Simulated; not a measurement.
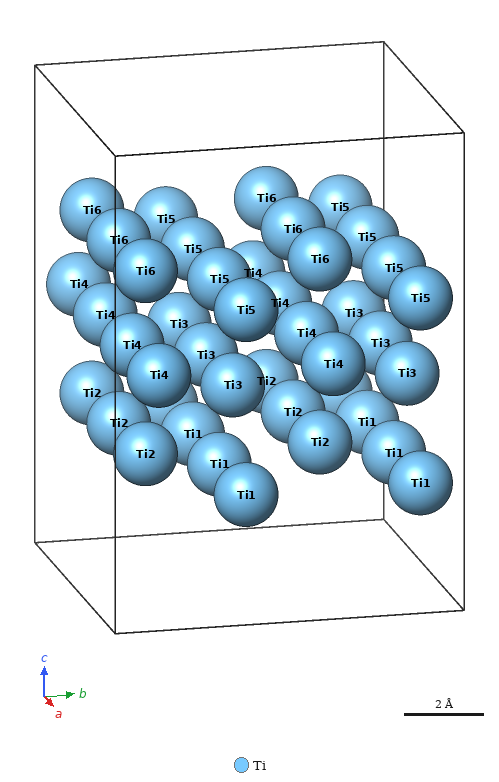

The structure (spheres-only view of the 3 × 2 repeat of the cell, with the vacuum cut short, seen slightly off an axis; atoms are numbered from 1 in the order of the input). An atom can appear more than once, as a periodic image.

# Single-point calculation of Ti

The run: single-point calculation of Ti (slab, 6 atoms in the cell). Method and program: DFT PBEsol, scalar-relativistic, plane waves, PAW, PAW set soft_1, no spin polarisation.

The structure derives from an entry of the Crystallography Open Database. Figures and captions count atoms from 1; the log counts them from 0 in places.

### The input
```yaml
crystal:
  lattice:
    - [2.8999670177, 0.0, 0.0]
    - [0.0, 4.5905806278, 0.0]
    - [0.0, 0.0, 21.2062529549]
  atoms:
    - { symbol: Ti, position: [0.0, 0.75, 0.1886236106] }
    - { symbol: Ti, position: [0.5, 0.25, 0.2281000977] }
    - { symbol: Ti, position: [0.5, 0.75, 0.3070530716] }
    - { symbol: Ti, position: [0.0, 0.25, 0.3454090437] }
    - { symbol: Ti, position: [0.0, 0.75, 0.4205530428] }
    - { symbol: Ti, position: [0.5, 0.25, 0.4577071195] }
basis:
  ecutwfc: 420
kpoints:
  mp_grid: { grid: [9, 6, 1] }
hamiltonian:
  xc: pbesol
  pseudopotentials: { kind: paw, paw: { folder: soft_1 } }
scf:
  occupations: { method: gaussian, width: 0.1 }
output:
  forces: true
  eigenvalues: true
efield:
  axis: 3
  dipole_correction: true
  ramp_width: 0.04
```

Machine: 2 threads of Arm Neoverse V1, 24 GiB of memory available, shared host.

Launch command:
```bash
dft run input.yaml --threads 2 --pin off --max-ram 6144MiB --backend cpu --events-out ev --progress --plain --runs-dir out
```

### Log
```
Warning: [file] the record states the generating functional pbe (its physics header spells it `PBE`), which answers neither for hamiltonian.xc's functional nor for the pbesol family's — results may be inconsistent (PPs are generated against a specific XC)
Engine: dft, aarch64-unknown-linux-gnu
Pseudopotentials: kind: paw
Pseudopotential: Ti, paw, valence charge 12, recommended cutoff 420 eV (normal), [file]
Functional definition: PBEsol
  exchange = pbesol_x
  correlation = pbesol_c
Crystal: 6 atoms, lattice volume = 282.309 Å³
Basis set: ecut = 420 eV, 5481 PW (Γ), exchange–correlation on 40×64×288 points (8 copies of the dense FFT grid, shifted against one another)
Bands: 44, of which v1, the nominal top of the filled ones, is band 36 counted from 1 (35 counted from 0)
Symmetry: 4 space group operations
Space group: Pmm2 (ITA 25), of the structure as read, at distance tolerance 6.6e-5 Å
k-points: 20 of 54
Non-local potential: Ti, projectors of the file, l = 0: 3, l = 1: 2, l = 2: 3, l = 3: 1
PAW form: soft (Blöchl's): semilocal exchange-correlation on the pseudo side does not see the compensation charge
PAW frozen core: Ti, regenerated for the run's functional, and the local potential with it (the file was generated under x = pbe(κ = 0.804, μ = 0.2195149727645171), c = pbe(β = 0.06672455060314922))
PAW one-centre angular grid: Ti, 590 points (default); XC on 64 Gauss nodes
Initial density: superposition of atomic densities (neutral atoms: chi_scale 0, normalization atom)
Initial wavefunctions: pseudopotential atomic-orbital guess
Functional: x = pbesol(κ = 0.804, μ = 0.12345679012345678), c = pbesol(β = 0.046)
SCF iter   1: F=—  HF=-14845.987671 eV  |F-HF|=—  |Δ(HF+E_count)|=         —  Δρ=5.52e-2  dr2=7.83e1  ethr=3.10e-3  p=-0.000 e·Å  D=-4.10e-7 V/Å  ΔV_dip=0.00 eV  dr2_dipole=5.92e-1  V_vac-E_F(+/−)=8.24/8.24 eV  ⟨swp⟩=10.3  Hψ=4515  notcnv=0
efield: sawtooth ramp at fractional position 0.8032 (placed from the atoms, in the widest stretch of the axis that holds none; the zero of the levels goes with the place), width 0.0400; the density the first Hamiltonian is built on has a dipole p = -0.000 e·Å; the dipole correction subtracts the counter field D = -4.10e-7 V/Å, which shifts the + side's vacuum level by +0.00 eV against the − side's; the planar-averaged density in the ramp window peaks in size at 1.5e-6 e/Å³
preconditioner: auto → LDOS  [metal: Δε(μ)=0.026 eV  Ē_g=2.754 eV  σ=0.100 eV  W_gap=0.15  n_scr=38 (ndim 8)  ℏωp=10.8 eV  f_vac=0.540  D(μ)=6.53/eV (n_scr^D=34)  β→1.0]
SCF iter   2: F=—  HF=-14848.253000 eV  |F-HF|=—  |Δ(HF+E_count)|=    2.27e0  Δρ=8.26e-2  dr2=2.06e2  ethr=3.10e-3  p=0.011 e·Å  D=6.93e-3 V/Å  ΔV_dip=-0.15 eV  dr2_dipole=3.66e-2  V_vac-E_F(+/−)=0.19/0.33 eV  ⟨swp⟩=10.6  Hψ=4833  notcnv=0  defer=22  recentre
SCF iter   3: F=—  HF=-14840.612581 eV  |F-HF|=—  |Δ(HF+E_count)|=    7.64e0  Δρ=2.55e-2  dr2=1.33e1  ethr=3.10e-3  p=0.004 e·Å  D=2.79e-3 V/Å  ΔV_dip=-0.06 eV  dr2_dipole=4.39e-2  V_vac-E_F(+/−)=5.60/5.67 eV  ⟨swp⟩=7.8  Hψ=3609  notcnv=0  defer=24
SCF iter   4: F=—  HF=-14839.819899 eV  |F-HF|=—  |Δ(HF+E_count)|=   7.93e-1  Δρ=7.41e-3  dr2=1.02e0  ethr=3.10e-3  p=-0.013 e·Å  D=-8.11e-3 V/Å  ΔV_dip=0.17 eV  dr2_dipole=7.07e-3  V_vac-E_F(+/−)=5.59/5.43 eV  ⟨swp⟩=5.3  Hψ=1779  notcnv=0  defer=15
SCF iter   5: F=—  HF=-14839.732731 eV  |F-HF|=—  |Δ(HF+E_count)|=   8.72e-2  Δρ=2.54e-3  dr2=4.19e-2  ethr=1.42e-3  p=-0.019 e·Å  D=-1.21e-2 V/Å  ΔV_dip=0.26 eV  dr2_dipole=6.93e-3  V_vac-E_F(+/−)=4.74/4.49 eV  ⟨swp⟩=3.1  Hψ=1276  notcnv=0  defer=14
SCF iter   6: F=—  HF=-14839.733935 eV  |F-HF|=—  |Δ(HF+E_count)|=   1.20e-3  Δρ=1.23e-3  dr2=2.14e-2  ethr=5.83e-5  p=-0.015 e·Å  D=-9.33e-3 V/Å  ΔV_dip=0.20 eV  dr2_dipole=3.86e-4  V_vac-E_F(+/−)=4.35/4.16 eV  ⟨swp⟩=2.6  Hψ=1260  notcnv=0  defer=15
SCF iter   7: F=—  HF=-14839.731942 eV  |F-HF|=—  |Δ(HF+E_count)|=   1.99e-3  Δρ=4.49e-4  dr2=3.52e-3  ethr=2.97e-5  p=-0.014 e·Å  D=-8.87e-3 V/Å  ΔV_dip=0.19 eV  dr2_dipole=1.30e-4  V_vac-E_F(+/−)=4.10/3.92 eV  ⟨swp⟩=2.1  Hψ=1005  notcnv=0  defer=15
SCF iter   8: F=—  HF=-14839.732016 eV  |F-HF|=—  |Δ(HF+E_count)|=   7.47e-5  Δρ=1.96e-4  dr2=3.23e-4  ethr=4.89e-6  p=-0.013 e·Å  D=-8.50e-3 V/Å  ΔV_dip=0.18 eV  dr2_dipole=4.61e-7  V_vac-E_F(+/−)=4.03/3.85 eV  ⟨swp⟩=2.3  Hψ=1048  notcnv=0  defer=14
SCF iter   9: F=—  HF=-14839.732056 eV  |F-HF|=—  |Δ(HF+E_count)|=   4.01e-5  Δρ=7.31e-5  dr2=3.08e-5  ethr=4.49e-7  p=-0.013 e·Å  D=-8.02e-3 V/Å  ΔV_dip=0.17 eV  dr2_dipole=2.82e-6  V_vac-E_F(+/−)=3.99/3.82 eV  ⟨swp⟩=2.8  Hψ=1392  notcnv=0  defer=14
SCF iter  10: F=—  HF=-14839.732193 eV  |F-HF|=—  |Δ(HF+E_count)|=   1.37e-4  Δρ=2.54e-5  dr2=2.99e-6  ethr=4.28e-8  p=-0.012 e·Å  D=-7.92e-3 V/Å  ΔV_dip=0.17 eV  dr2_dipole=1.24e-10  V_vac-E_F(+/−)=3.98/3.81 eV  ⟨swp⟩=2.8  Hψ=1471  notcnv=0  defer=14
SCF iter  11: F=—  HF=-14839.732195 eV  |F-HF|=—  |Δ(HF+E_count)|=   1.65e-6  Δρ=1.00e-5  dr2=8.84e-7  ethr=4.15e-9  p=-0.012 e·Å  D=-7.82e-3 V/Å  ΔV_dip=0.17 eV  dr2_dipole=1.17e-7  V_vac-E_F(+/−)=3.98/3.81 eV  ⟨swp⟩=2.9  Hψ=1529  notcnv=0  defer=14
SCF iter  12: F=-14839.732195 eV  HF=-14839.732195 eV  |F-HF|=2.22e-9  |Δ(HF+E_count)|=   1.44e-7  Δρ=3.10e-6  dr2=4.92e-8  ethr=1.39e-10  p=-0.012 e·Å  D=-7.78e-3 V/Å  ΔV_dip=0.16 eV  dr2_dipole=1.42e-8  V_vac-E_F(+/−)=3.98/3.81 eV  ⟨swp⟩=16.2  Hψ=5507  notcnv=0
SCF 1 converged in 12 iterations: F = -14839.732195 eV  dr2 = 4.92e-8
  greatest PAW one-centre occupation: 0.999 electrons in one spin orbital (limit 2), on the Ti atom at site 1 (counted from 0), in its partial waves of l = 0
```

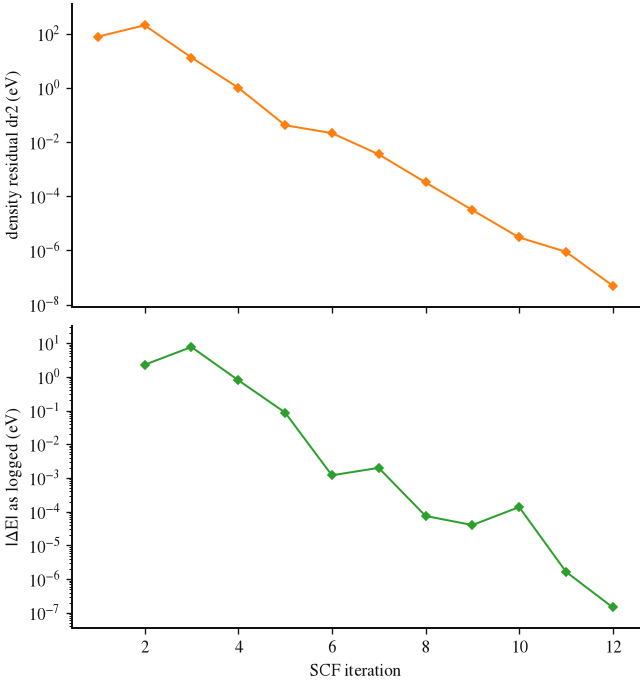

Convergence of the self-consistent field: density residual dr2 and size of the energy change against the SCF iteration. The residual comes down, with one marked jump up, by a factor of about 2.5, at step 2.

```
SCF converged after 12 iterations
Free energy (F): -14839.732195 eV
Harris-Foulkes:  -14839.732195 eV  (|F-HF|=2.22e-9)
Internal energy: -14839.677596 eV  (E = F + TS)
E sigma→0 (E₀):  -14839.704896 eV
Entropy (-TS):   -0.054599 eV (-9.100 meV/atom)
Fermi energy:    2.513999 eV
Dipole field:    D = -0.007641 V/Å  (p = -0.011921 e·Å, saw-weighted, corrected)
Work function:   Φ+ = 3.9785 eV   Φ− = 3.8165 eV
Levels:          The Fermi level and band energies are counted from a zero that moves with the ramp; work functions are not
--- Per-component energies (eV) ---
  E_band       = -1717.822828
  E_kinetic    = 1688.243654
  E_local      = -59651.871675  (includes V_loc(G=0)·N_el)
  E_nonlocal   = 373.854774
  E_hartree    = 28891.215716
  E_xc         = -688.068421
  E_vxc        = -865.332967  (∫ρ·V_xc dr)
  E_paw        = -6105.536742  (= ΣΔE_a)
  E_vpaw       = -1045.198060  (= ΣTr[D̂ρ^β])
  E_aug_tail   = -0.000467  (compensation charges beyond the density's cutoff)
  E_efield     = 0.000046  (sawtooth field / dipole correction)
  E_vefield    = 0.016529  (∫n·V_field dr)
  E_ewald      = 20651.649213
  E_core_change = 0.836307  (= ΣΔE_core)
  E_smearing   = -0.054599  (= −TS)
  E_closure    = -0.000000  (closes the sum)
  Σ components = -14839.732195   (vs F -14839.732195, Δ=0.00e0)
--- Forces (eV/Å), atoms counted from 1 ---
  atom   1  Ti     0.00000000     0.00000000     0.33952677
  atom   2  Ti     0.00000000     0.00000000     0.07609231
  atom   3  Ti     0.00000000     0.00000000    -0.39789587
  atom   4  Ti     0.00000000     0.00000000    -0.04052577
  atom   5  Ti     0.00000000     0.00000000     0.01425537
  atom   6  Ti     0.00000000     0.00000000     0.00851958
  max |Σ_I F_I| component: 2.76e-5 eV/Å
--- Band table (eV; the first three rows and the last of 20) ---
  k-point 0: bands = ["-54.2201", "-54.1451", "-53.9627", "-53.8847", "-53.8279", "-53.8027", "-30.7956", "-30.7781", "-30.7401", "-30.7037", "-30.5384", "-30.4256", "-30.3141", "-30.3031", "-30.2628", "-30.1582", "-30.1198", "-30.1143", "-30.0855", "-30.0593", "-30.0252", "-30.0038", "-29.9442", "-29.9255", "-3.2464", "-1.8932", "-0.5042", "0.1090", "0.3558", "0.7786", "0.8131", "1.8472", "1.9355", "2.1008", "2.5114", "2.7038", "3.0350", "3.0596", "3.2730", "3.4542", "3.4754", "3.5973", "3.6050", "3.6743"]
  k-point 1: bands = ["-54.2177", "-54.1419", "-53.9564", "-53.8881", "-53.8305", "-53.8092", "-30.8141", "-30.7650", "-30.7207", "-30.6601", "-30.5583", "-30.3892", "-30.3355", "-30.3061", "-30.2534", "-30.1422", "-30.1191", "-30.1098", "-30.1007", "-30.0915", "-30.0291", "-29.9930", "-29.9797", "-29.9345", "-3.0127", "-1.6992", "-0.4700", "0.0186", "0.4020", "0.6080", "1.0954", "1.6360", "1.8114", "2.0323", "2.6606", "2.7444", "3.0527", "3.1392", "3.1778", "3.3325", "3.3489", "3.4447", "3.4794", "3.6162"]
  k-point 2: bands = ["-54.2127", "-54.1352", "-53.9393", "-53.8985", "-53.8355", "-53.8234", "-30.8298", "-30.7831", "-30.6163", "-30.5870", "-30.5577", "-30.4428", "-30.2888", "-30.2877", "-30.2308", "-30.1937", "-30.1528", "-30.1259", "-30.1045", "-30.0854", "-30.0529", "-30.0293", "-29.9862", "-29.9571", "-2.3535", "-1.1621", "-0.4770", "-0.3330", "0.2992", "0.3546", "1.4788", "1.5220", "1.6879", "2.0592", "2.5812", "2.7295", "2.7922", "2.9647", "3.0786", "3.1371", "3.2645", "3.2929", "3.4587", "3.5946"]
  k-point 19: bands = ["-54.1674", "-54.0862", "-53.8671", "-53.8635", "-53.8087", "-53.8002", "-30.7637", "-30.7421", "-30.7351", "-30.7054", "-30.6846", "-30.6590", "-30.5874", "-30.5301", "-30.3184", "-30.3091", "-30.1961", "-30.1676", "-30.1457", "-30.1379", "-30.1016", "-30.0876", "-30.0565", "-30.0454", "-0.0030", "0.0261", "0.2108", "0.2373", "0.8153", "0.8687", "1.6638", "1.6772", "1.8036", "1.8314", "2.0668", "2.0821", "2.8163", "2.8212", "3.0883", "3.1283", "3.4921", "3.5689", "3.9619", "4.0440"]
```

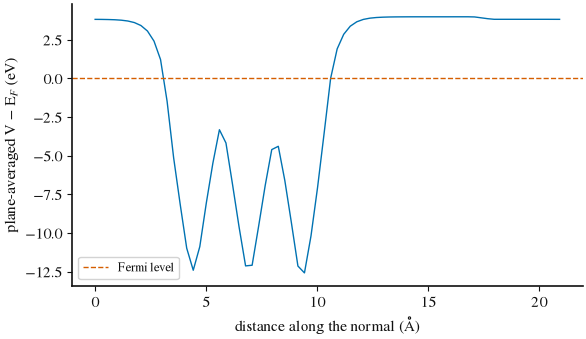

Plane average of the electrostatic potential energy of an electron across the cell, from the Fermi level. The vacuum level lies 3.98 eV above the Fermi level on the upper side and 3.82 eV on the lower.

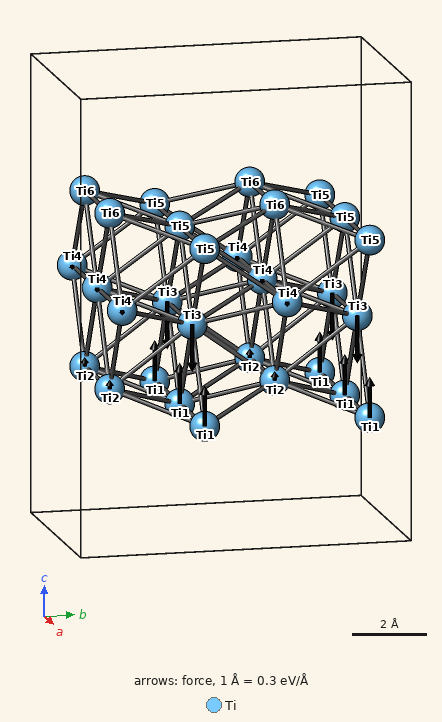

Forces on the atoms as black arrows (ball-and-stick view of the 2 × 2 repeat of the cell, with the vacuum cut short, seen slightly off an axis; atoms are numbered from 1 in the order of the input); the smallest are left out. The largest act on Ti3 (0.40 eV/Å); Ti1 (0.34 eV/Å). The geometry is not a stationary point of this energy.

### Key numbers

- outcome: converged
- electrons treated: 72
- free energy: −14839.7322 eV
- work function, top face: 3.98 eV
- work function, bottom face: 3.82 eV
- Fermi energy: 2.514 eV
- gap on the k-point mesh: none (metallic)
- work function (upper face): 3.98 eV
- largest force (length of the vector): 0.398 eV/Å
- wall time: 20 s (CPU time 40 s)
- peak memory: 0.52 GiB

### Remarks

The program warns: the PAW datasets were made with another functional.
